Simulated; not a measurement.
# C3H12BN: a spread of methods and bases

Aim: run C3H12BN under a spread of inputs, and see what each costs and gives.

Method: the settings change from run to run; program: unnamed code, Gaussian basis.

### 1 The molecule

The structure was relaxed beforehand with PBE0-D4 in a triple-zeta def2 set.

17 atoms, charge 0, spin multiplicity 1.

Atoms are counted from 1 here; the program's logs count them from 0.

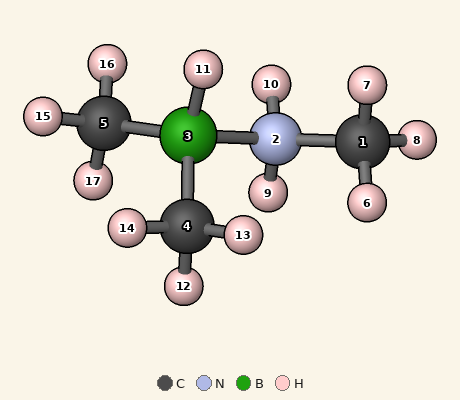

The structure; carbon dark grey, nitrogen light blue, boron green, hydrogen pink; atoms are numbered from 1 in the order of the file.

### 2 wB97X/x2c-TZVPPall

This run has charge +1, multiplicity 2, restricted open-shell orbitals, a grid of angular degree 47.

in.yaml

```yaml
crystal:
  periodic: [false, false, false]
  atoms:
    - {symbol: C, position_ang: [-1.932169, -0.228957, -0.777445]}
    - {symbol: N, position_ang: [-0.624819, -0.784811, -0.408357]}
    - {symbol: B, position_ang: [0.295349, 0.144657, 0.600091]}
    - {symbol: C, position_ang: [0.639642, 1.515755, -0.173482]}
    - {symbol: C, position_ang: [1.585689, -0.760897, 0.943393]}
    - {symbol: H, position_ang: [-1.776720, 0.699205, -1.323165]}
    - {symbol: H, position_ang: [-2.476556, -0.003634, 0.138247]}
    - {symbol: H, position_ang: [-2.507296, -0.923562, -1.392595]}
    - {symbol: H, position_ang: [-0.075711, -0.970488, -1.244711]}
    - {symbol: H, position_ang: [-0.747314, -1.679767, 0.056681]}
    - {symbol: H, position_ang: [-0.443002, 0.304176, 1.563887]}
    - {symbol: H, position_ang: [1.175834, 1.350417, -1.119921]}
    - {symbol: H, position_ang: [-0.224923, 2.151596, -0.395846]}
    - {symbol: H, position_ang: [1.306766, 2.123664, 0.445915]}
    - {symbol: H, position_ang: [2.230016, -0.241259, 1.659094]}
    - {symbol: H, position_ang: [1.342300, -1.728137, 1.403509]}
    - {symbol: H, position_ang: [2.213713, -0.968558, 0.064807]}
basis:
  gaussian: {orbitals: x2c-TZVPPall, final_grid: {core_spheres: 20, valence_spheres: 16, degree: 47}}
total_charge: 1
magnetization: {spin_polarized: false, initial_magnetization: 1}
hamiltonian: {xc: {name: wB97X}}
output: {forces: true}
```

Launch:

```console
$ dft run in.yaml --threads 4 --pin off --events-out ev --progress --plain --max-ram 11315MiB
```

The program printed, shortened:

```text
Functional definition: wB97X
  name "wB97X"
  cite "Chai & Head-Gordon, J. Chem. Phys. 128, 084106 (2008) doi:10.1063/1.2834918"
  cite "Becke, J. Chem. Phys. 107, 8554 (1997) doi:10.1063/1.475007"
[...]
  # The coefficients of nought are those of the uniform gas.
[...]
      + exact_x_lr(omega)
[...]
      + integral(e_c_pw_opposite_spin*poly(b97_u_opposite, 1, cos1, cos2, cos3, cos4))
1573 factors; their error is unknown
445 factors; integrals over basis functions are off by at most 9.6e-6 eV
[...]
mean field -5467.25808884 eV, -200.9180289243 hartree, gradient 6.5e-6 eV, S^2 0.750000; 4 other end points of the search recorded, 0 dependent functions left out
[...]
reference -5467.25805246 eV, -200.9180275871 hartree; 21, 20 occupied and 302, 303 virtual orbitals, 1573 factors
Total energy: -5467.25805246 eV, -200.9180275871 hartree
Relativity: scalar
Atom 0 at    -1.932169    -0.228957    -0.777445 Å, force    -0.484590     0.357317    -0.110102 eV/Å
Atom 1 at    -0.624819    -0.784811    -0.408357 Å, force     0.676809    -0.003735     0.439208 eV/Å
Atom 2 at     0.295349     0.144657     0.600091 Å, force     1.535604    -0.650899    -4.730434 eV/Å
Atom 3 at     0.639642     1.515755    -0.173482 Å, force    -1.011263     1.318174     1.111761 eV/Å
Atom 4 at     1.585689    -0.760897     0.943393 Å, force     0.201802    -1.090328     2.563781 eV/Å
Atom 5 at    -1.776720     0.699205    -1.323165 Å, force    -0.043738    -0.064931    -0.021793 eV/Å
Atom 6 at    -2.476556    -0.003634     0.138247 Å, force    -0.112662    -0.034880    -0.066457 eV/Å
Atom 7 at    -2.507296    -0.923562    -1.392595 Å, force     0.121620     0.038923     0.134901 eV/Å
Atom 8 at    -0.075711    -0.970488    -1.244711 Å, force    -0.033278    -0.067605    -0.012706 eV/Å
Atom 9 at    -0.747314    -1.679767     0.056681 Å, force    -0.044663    -0.143221    -0.146266 eV/Å
Atom 10 at    -0.443002     0.304176     1.563887 Å, force     0.142357     0.542080     1.471785 eV/Å
Atom 11 at     1.175834     1.350417    -1.119921 Å, force    -0.286033    -0.697277     0.003194 eV/Å
Atom 12 at    -0.224923     2.151596    -0.395846 Å, force     0.255519     0.094428    -0.129951 eV/Å
Atom 13 at     1.306766     2.123664     0.445915 Å, force    -0.185665    -0.113690     0.133124 eV/Å
Atom 14 at     2.230016    -0.241259     1.659094 Å, force    -0.250402     0.042853     0.000733 eV/Å
Atom 15 at     1.342300    -1.728137     1.403509 Å, force     0.224584     0.130367    -0.093466 eV/Å
Atom 16 at     2.213713    -0.968558     0.064807 Å, force    -0.706001     0.342424    -0.547310 eV/Å
Dipole moment:    -0.191468    -0.354344    -0.116149 e Å
```

Run time: 2.4 min. Hardware: 4 threads of Arm Neoverse N1, shared host; peak memory 2.1 GiB.

Largest force 5.016 eV/Å.

### 3 wB97X-V/def2-mTZVP

Options: charge +1, multiplicity 2, restricted open-shell orbitals, a point charge of -1.00 e beside it, high accuracy, the search for lower states set to full.

Changes to in.yaml since step 2:

```diff
@@ -21,6 +21,8 @@
 basis:
-  gaussian: {orbitals: x2c-TZVPPall, final_grid: {core_spheres: 20, valence_spheres: 16, degree: 47}}
+  gaussian: {orbitals: def2-mTZVP, point_charges: [{charge: -1.00, position_ang: [6.013, -0.707, -0.591]}]}
 total_charge: 1
 magnetization: {spin_polarized: false, initial_magnetization: 1}
-hamiltonian: {xc: {name: wB97X}}
+hamiltonian: {xc: {name: wB97X-V}}
+accuracy: high
+scf: {lower_state_search: full}
 output: {forces: true}
```

The command is unchanged.

The program printed, shortened:

```text
Functional definition: wB97X-V
  name "wB97X-V"
  cite "Mardirossian & Head-Gordon, Phys. Chem. Chem. Phys. 16, 9904 (2014) doi:10.1039/C3CP54374A"
  cite "Becke, J. Chem. Phys. 107, 8554 (1997) doi:10.1063/1.475007"
  cite "Vydrov & Van Voorhis, J. Chem. Phys. 133, 244103 (2010) doi:10.1063/1.3521275"
[...]
      + integral(e_c_pw_opposite_spin*poly(b97_u_opposite, cos0, cos1)) + vv10(b, c)
2927 factors; integrals over basis functions are off by at most 1.5e-8 eV
534 factors; integrals over basis functions are off by at most 2.0e-9 eV
[...]
mean field -5466.60173296 eV, -200.8939082907 hartree, gradient 1.5e-8 eV, S^2 0.750000; 10 other end points of the search recorded, 0 dependent functions left out
[...]
reference -5466.60173273 eV, -200.8939082822 hartree; 21, 20 occupied and 110, 111 virtual orbitals, 2927 factors
Total energy: -5466.60173273 eV, -200.8939082822 hartree
[...]
Atom 7 at    -2.507296    -0.923562    -1.392595 Å, force     0.095664    -0.032473     0.063391 eV/Å
Atom 8 at    -0.075711    -0.970488    -1.244711 Å, force     0.040331    -0.086611    -0.250152 eV/Å
Atom 9 at    -0.747314    -1.679767     0.056681 Å, force    -0.176120    -0.302870    -0.069691 eV/Å
Atom 10 at    -0.443002     0.304176     1.563887 Å, force     0.770771    -0.805954     0.924375 eV/Å
Atom 11 at     1.175834     1.350417    -1.119921 Å, force    -0.078269     0.176145    -0.021353 eV/Å
Atom 12 at    -0.224923     2.151596    -0.395846 Å, force    -0.432126    -0.245127     0.100692 eV/Å
Atom 13 at     1.306766     2.123664     0.445915 Å, force     0.011722     0.045443    -0.080076 eV/Å
Atom 14 at     2.230016    -0.241259     1.659094 Å, force    -0.315283     0.364074    -0.068796 eV/Å
Atom 15 at     1.342300    -1.728137     1.403509 Å, force    -0.747321     0.304094     0.011664 eV/Å
Atom 16 at     2.213713    -0.968558     0.064807 Å, force    -0.552782     0.708447    -0.706818 eV/Å
Dipole moment:     0.267995    -0.625654    -0.108307 e Å
```

It took 6.7 min on 4 threads of Arm Neoverse N1, shared host; peak memory 1.3 GiB.

Largest force 5.751 eV/Å.

### 4 PBE/6-31++G**

This run has D3(BJ) dispersion.

Changes to in.yaml since step 3:

```diff
@@ -21,8 +21,4 @@
 basis:
-  gaussian: {orbitals: def2-mTZVP, point_charges: [{charge: -1.00, position_ang: [6.013, -0.707, -0.591]}]}
-total_charge: 1
-magnetization: {spin_polarized: false, initial_magnetization: 1}
-hamiltonian: {xc: {name: wB97X-V}}
-accuracy: high
-scf: {lower_state_search: full}
+  gaussian: {orbitals: "6-31++G**"}
+hamiltonian: {xc: {name: PBE}, dispersion: d3bj}
 output: {forces: true}
```

Same command.

The program printed, shortened:

```text
Functional definition: PBE
  name "PBE"
  cite "Perdew, Burke & Ernzerhof, Phys. Rev. Lett. 77, 3865 (1996) doi:10.1103/PhysRevLett.77.3865"
  parent pbe
[...]
1715 factors; their error is unknown
[...]
mean field -5466.36342769 eV, -200.8851507335 hartree, gradient 1.4e-5 eV, S^2 0.000000; 0 other end points of the search recorded, 0 dependent functions left out
[...]
reference -5466.36352318 eV, -200.8851542425 hartree; 21, 21 occupied and 146, 146 virtual orbitals, 1715 factors
Total energy: -5466.71052111 eV, -200.8979061813 hartree
Atom 0 at    -1.932169    -0.228957    -0.777445 Å, force    -0.182707    -0.004506    -0.097725 eV/Å
Atom 1 at    -0.624819    -0.784811    -0.408357 Å, force     0.120013     0.264130     0.233996 eV/Å
Atom 2 at     0.295349     0.144657     0.600091 Å, force     0.028236     0.040202     0.065352 eV/Å
[...]
Atom 7 at    -2.507296    -0.923562    -1.392595 Å, force    -0.203174    -0.204563    -0.200636 eV/Å
Atom 8 at    -0.075711    -0.970488    -1.244711 Å, force     0.278266    -0.105800    -0.417494 eV/Å
Atom 9 at    -0.747314    -1.679767     0.056681 Å, force    -0.052158    -0.450682     0.216209 eV/Å
Atom 10 at    -0.443002     0.304176     1.563887 Å, force    -0.116005     0.017694     0.147224 eV/Å
Atom 11 at     1.175834     1.350417    -1.119921 Å, force     0.172107    -0.050639    -0.288428 eV/Å
Atom 12 at    -0.224923     2.151596    -0.395846 Å, force    -0.263290     0.209479    -0.067054 eV/Å
Atom 13 at     1.306766     2.123664     0.445915 Å, force     0.203676     0.184939     0.187847 eV/Å
Atom 14 at     2.230016    -0.241259     1.659094 Å, force     0.196440     0.158066     0.218927 eV/Å
Atom 15 at     1.342300    -1.728137     1.403509 Å, force    -0.065064    -0.299335     0.153047 eV/Å
Atom 16 at     2.213713    -0.968558     0.064807 Å, force     0.202746    -0.056782    -0.269267 eV/Å
Dipole moment:    -0.604498    -0.523976    -0.592253 e Å
```

Wall time 3.8 s (4 threads of Arm Neoverse N1, shared host).

Largest force 0.513 eV/Å, dipole 4.78 D.

### 5 wB97X-V/def2-mTZVPP

Options: charge +1, multiplicity 2, atoms shaken by 0.08 Å, the search for lower states set to light.

in.yaml

```yaml
crystal:
  periodic: [false, false, false]
  atoms:
    - {symbol: C, position_ang: [-1.887769, -0.295045, -0.741767]}
    - {symbol: N, position_ang: [-0.719319, -0.783341, -0.502329]}
    - {symbol: B, position_ang: [0.209164, 0.133123, 0.595418]}
    - {symbol: C, position_ang: [0.586439, 1.476845, -0.097419]}
    - {symbol: C, position_ang: [1.567263, -0.750885, 1.009682]}
    - {symbol: H, position_ang: [-1.787500, 0.713287, -1.367008]}
    - {symbol: H, position_ang: [-2.620967, -0.098410, 0.179465]}
    - {symbol: H, position_ang: [-2.437025, -0.901287, -1.356896]}
    - {symbol: H, position_ang: [-0.000672, -0.960086, -1.297246]}
    - {symbol: H, position_ang: [-0.658324, -1.612855, 0.054396]}
    - {symbol: H, position_ang: [-0.319774, 0.306770, 1.479193]}
    - {symbol: H, position_ang: [1.239288, 1.495862, -1.028466]}
    - {symbol: H, position_ang: [-0.171494, 2.018089, -0.338130]}
    - {symbol: H, position_ang: [1.273529, 2.094841, 0.401406]}
    - {symbol: H, position_ang: [2.217887, -0.308371, 1.664699]}
    - {symbol: H, position_ang: [1.505542, -1.755746, 1.392658]}
    - {symbol: H, position_ang: [2.311064, -0.941070, 0.090533]}
basis:
  gaussian: {orbitals: def2-mTZVPP}
total_charge: 1
magnetization: {spin_polarized: true, initial_magnetization: 1}
hamiltonian: {xc: {name: wB97X-V}}
scf: {lower_state_search: light}
output: {forces: true}
```

Launched as before.

The program printed, shortened:

```text
Functional definition: wB97X-V
  name "wB97X-V"
  cite "Mardirossian & Head-Gordon, Phys. Chem. Chem. Phys. 16, 9904 (2014) doi:10.1039/C3CP54374A"
  cite "Becke, J. Chem. Phys. 107, 8554 (1997) doi:10.1063/1.475007"
  cite "Vydrov & Van Voorhis, J. Chem. Phys. 133, 244103 (2010) doi:10.1063/1.3521275"
[...]
      + integral(e_c_pw_opposite_spin*poly(b97_u_opposite, cos0, cos1)) + vv10(b, c)
1491 factors; integrals over basis functions are off by at most 1.2e-3 eV
354 factors; integrals over basis functions are off by at most 6.7e-6 eV
[...]
mean field -5461.56479164 eV, -200.7088041112 hartree, gradient 1.3e-5 eV, S^2 0.754493; 4 other end points of the search recorded, 0 dependent functions left out
[...]
reference -5461.56478977 eV, -200.7088040426 hartree; 21, 20 occupied and 139, 140 virtual orbitals, 1491 factors
Total energy: -5461.56478977 eV, -200.7088040426 hartree
[...]
Atom 7 at    -2.437025    -0.901287    -1.356896 Å, force    -1.738664    -1.744170    -1.774431 eV/Å
Atom 8 at    -0.000672    -0.960086    -1.297246 Å, force    -2.084962     0.547861     1.059999 eV/Å
Atom 9 at    -0.658324    -1.612855     0.054396 Å, force    -0.809523    -1.347652     0.038886 eV/Å
Atom 10 at    -0.319774     0.306770     1.479193 Å, force    -2.487684    -0.366060     5.975444 eV/Å
Atom 11 at     1.239288     1.495862    -1.028466 Å, force    -0.982222    -0.729241     0.123629 eV/Å
Atom 12 at    -0.171494     2.018089    -0.338130 Å, force    -5.593920     3.575162    -1.732585 eV/Å
Atom 13 at     1.273529     2.094841     0.401406 Å, force     0.679501     0.898924     1.893052 eV/Å
Atom 14 at     2.217887    -0.308371     1.664699 Å, force     1.078722     2.061350     2.093218 eV/Å
Atom 15 at     1.505542    -1.755746     1.392658 Å, force    -1.441867    -0.527146     0.518811 eV/Å
Atom 16 at     2.311064    -0.941070     0.090533 Å, force    -2.259955     1.142838     0.686430 eV/Å
Dipole moment:     0.141473    -0.510229    -0.081630 e Å
```

Wall time 49 s (4 threads of Arm Neoverse N1, shared host); peak memory 0.74 GiB.

Largest force 11.981 eV/Å, ⟨S²⟩ 0.754.

### 6 wPBEh/6-31G*

Options: unrestricted orbitals, the search for lower states set to full.

in.yaml

```yaml
crystal:
  periodic: [false, false, false]
  atoms:
    - {symbol: C, position_ang: [-1.932169, -0.228957, -0.777445]}
    - {symbol: N, position_ang: [-0.624819, -0.784811, -0.408357]}
    - {symbol: B, position_ang: [0.295349, 0.144657, 0.600091]}
    - {symbol: C, position_ang: [0.639642, 1.515755, -0.173482]}
    - {symbol: C, position_ang: [1.585689, -0.760897, 0.943393]}
    - {symbol: H, position_ang: [-1.776720, 0.699205, -1.323165]}
    - {symbol: H, position_ang: [-2.476556, -0.003634, 0.138247]}
    - {symbol: H, position_ang: [-2.507296, -0.923562, -1.392595]}
    - {symbol: H, position_ang: [-0.075711, -0.970488, -1.244711]}
    - {symbol: H, position_ang: [-0.747314, -1.679767, 0.056681]}
    - {symbol: H, position_ang: [-0.443002, 0.304176, 1.563887]}
    - {symbol: H, position_ang: [1.175834, 1.350417, -1.119921]}
    - {symbol: H, position_ang: [-0.224923, 2.151596, -0.395846]}
    - {symbol: H, position_ang: [1.306766, 2.123664, 0.445915]}
    - {symbol: H, position_ang: [2.230016, -0.241259, 1.659094]}
    - {symbol: H, position_ang: [1.342300, -1.728137, 1.403509]}
    - {symbol: H, position_ang: [2.213713, -0.968558, 0.064807]}
basis:
  gaussian: {orbitals: "6-31G*"}
magnetization: {spin_polarized: true, initial_magnetization: 0}
hamiltonian: {xc: {name: wPBEh}}
scf: {lower_state_search: full}
output: {forces: true}
```

Launched as before.

The program printed, shortened:

```text
Functional definition: wPBEh
  name "wPBEh"
  cite "Heyd, Scuseria & Ernzerhof, J. Chem. Phys. 118, 8207 (2003) doi:10.1063/1.1564060"
  cite "Krukau, Vydrov, Izmaylov & Scuseria, J. Chem. Phys. 125, 224106 (2006) doi:10.1063/1.2404663"
  cite "Heyd & Scuseria, J. Chem. Phys. 120, 7274 (2004) doi:10.1063/1.1668634"
  cite "Ernzerhof & Perdew, J. Chem. Phys. 109, 3313 (1998) doi:10.1063/1.476928"
  cite "Perdew, Burke & Ernzerhof, Phys. Rev. Lett. 77, 3865 (1996) doi:10.1103/PhysRevLett.77.3865"
  parent pbe
[...]
1095 factors; integrals over basis functions are off by at most 7.6e-4 eV
140 factors; integrals over basis functions are off by at most 2.3e-7 eV
[...]
mean field -5467.29929875 eV, -200.9195433606 hartree, gradient 4.1e-5 eV, S^2 0.000000; 0 other end points of the search recorded, 0 dependent functions left out
[...]
Atom 7 at    -2.507296    -0.923562    -1.392595 Å, force    -0.060580    -0.058472    -0.056796 eV/Å
Atom 8 at    -0.075711    -0.970488    -1.244711 Å, force     0.064799    -0.044230    -0.119128 eV/Å
Atom 9 at    -0.747314    -1.679767     0.056681 Å, force    -0.019365    -0.134728     0.049196 eV/Å
Atom 10 at    -0.443002     0.304176     1.563887 Å, force    -0.031361    -0.006288     0.020184 eV/Å
Atom 11 at     1.175834     1.350417    -1.119921 Å, force     0.047862     0.010389    -0.085764 eV/Å
Atom 12 at    -0.224923     2.151596    -0.395846 Å, force    -0.082010     0.076388    -0.029797 eV/Å
Atom 13 at     1.306766     2.123664     0.445915 Å, force     0.056561     0.050193     0.056668 eV/Å
Atom 14 at     2.230016    -0.241259     1.659094 Å, force     0.046844     0.052148     0.061224 eV/Å
Atom 15 at     1.342300    -1.728137     1.403509 Å, force    -0.005443    -0.099948     0.044327 eV/Å
Atom 16 at     2.213713    -0.968558     0.064807 Å, force     0.070797    -0.034125    -0.063382 eV/Å
Dipole moment:    -0.601807    -0.544203    -0.618138 e Å
```

It took 4.7 s on 4 threads of Arm Neoverse N1, shared host; peak memory 0.29 GiB.

Largest force 0.183 eV/Å, dipole 4.90 D, ⟨S²⟩ 0.000.

### 7 wB97X-V/x2c-TZVPPall

Set apart from the defaults: atoms shaken by 0.03 Å.

in.yaml

```yaml
crystal:
  periodic: [false, false, false]
  atoms:
    - {symbol: C, position_ang: [-1.907661, -0.230461, -0.766149]}
    - {symbol: N, position_ang: [-0.625226, -0.781422, -0.395331]}
    - {symbol: B, position_ang: [0.247544, 0.169322, 0.624598]}
    - {symbol: C, position_ang: [0.663776, 1.554794, -0.189816]}
    - {symbol: C, position_ang: [1.618300, -0.797291, 0.909514]}
    - {symbol: H, position_ang: [-1.770416, 0.697088, -1.314305]}
    - {symbol: H, position_ang: [-2.487557, 0.038427, 0.113720]}
    - {symbol: H, position_ang: [-2.459055, -0.956188, -1.409315]}
    - {symbol: H, position_ang: [-0.112978, -1.019928, -1.284277]}
    - {symbol: H, position_ang: [-0.701133, -1.709667, 0.073723]}
    - {symbol: H, position_ang: [-0.453394, 0.272753, 1.580114]}
    - {symbol: H, position_ang: [1.165061, 1.384264, -1.120245]}
    - {symbol: H, position_ang: [-0.182666, 2.107532, -0.404613]}
    - {symbol: H, position_ang: [1.277923, 2.201206, 0.426199]}
    - {symbol: H, position_ang: [2.233986, -0.250399, 1.644880]}
    - {symbol: H, position_ang: [1.342673, -1.776939, 1.458601]}
    - {symbol: H, position_ang: [2.192198, -1.029322, 0.022018]}
basis:
  gaussian: {orbitals: x2c-TZVPPall}
hamiltonian: {xc: {name: wB97X-V}}
output: {forces: true}
```

The command is unchanged.

The program printed, shortened:

```text
Functional definition: wB97X-V
  name "wB97X-V"
  cite "Mardirossian & Head-Gordon, Phys. Chem. Chem. Phys. 16, 9904 (2014) doi:10.1039/C3CP54374A"
  cite "Becke, J. Chem. Phys. 107, 8554 (1997) doi:10.1063/1.475007"
  cite "Vydrov & Van Voorhis, J. Chem. Phys. 133, 244103 (2010) doi:10.1063/1.3521275"
[...]
      + integral(e_c_pw_opposite_spin*poly(b97_u_opposite, cos0, cos1)) + vv10(b, c)
1573 factors; their error is unknown
445 factors; integrals over basis functions are off by at most 1.0e-5 eV
[...]
mean field -5476.37039910 eV, -201.2529001499 hartree, gradient 1.6e-5 eV, S^2 0.000000; 0 other end points of the search recorded, 0 dependent functions left out
[...]
reference -5476.37039677 eV, -201.2529000642 hartree; 21, 21 occupied and 302, 302 virtual orbitals, 1573 factors
Total energy: -5476.37039677 eV, -201.2529000642 hartree
Relativity: scalar
[...]
Atom 7 at    -2.459055    -0.956188    -1.409315 Å, force     0.101149     0.583576     0.465520 eV/Å
Atom 8 at    -0.112978    -1.019928    -1.284277 Å, force    -0.321613     0.585161     1.249959 eV/Å
Atom 9 at    -0.701133    -1.709667     0.073723 Å, force    -0.222021     1.008591    -0.301536 eV/Å
Atom 10 at    -0.453394     0.272753     1.580114 Å, force    -0.383192     0.219716     0.460040 eV/Å
Atom 11 at     1.165061     1.384264    -1.120245 Å, force     0.612300    -0.283419    -0.706662 eV/Å
Atom 12 at    -0.182666     2.107532    -0.404613 Å, force    -2.012250     1.475667    -0.577902 eV/Å
Atom 13 at     1.277923     2.201206     0.426199 Å, force     0.355576     0.061885     0.193616 eV/Å
Atom 14 at     2.233986    -0.250399     1.644880 Å, force     0.136497    -0.210316    -0.399462 eV/Å
Atom 15 at     1.342673    -1.776939     1.458601 Å, force     0.408651     1.156545    -0.893777 eV/Å
Atom 16 at     2.192198    -1.029322     0.022018 Å, force     0.328457    -0.055812    -0.293243 eV/Å
Dipole moment:    -0.661125    -0.500101    -0.615270 e Å
```

It took 24 s on 4 threads of Arm Neoverse N1, shared host; peak memory 1.4 GiB.

Largest force 2.792 eV/Å, dipole 4.96 D.

(Part 1 of 2 ends here.)
